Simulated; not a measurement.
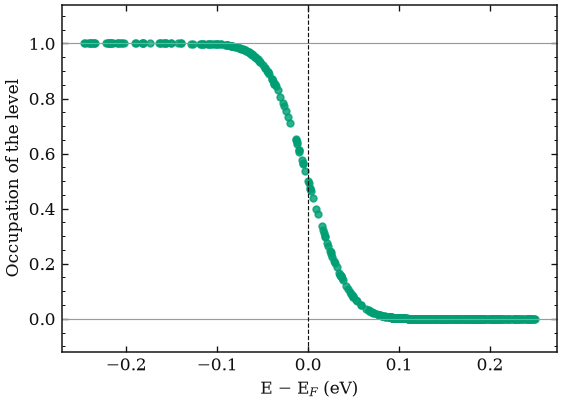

Occupations of the one-electron levels of the k mesh against their energy, from a run on CeMg, space group Pm-3m (No. 221), 2 atoms in the cell, with the program.

Name the smearing function and its width.

Gaussian smearing with a width of 0.05 eV. The occupations stay between 0 and 1 and die off fast, as an error function; the slope at the Fermi level is 1/(√π × width).

The run behind this (2 atoms in its input) took 8.6 min on one thread of Arm Neoverse V1. The host was shared, and the program was a development build.
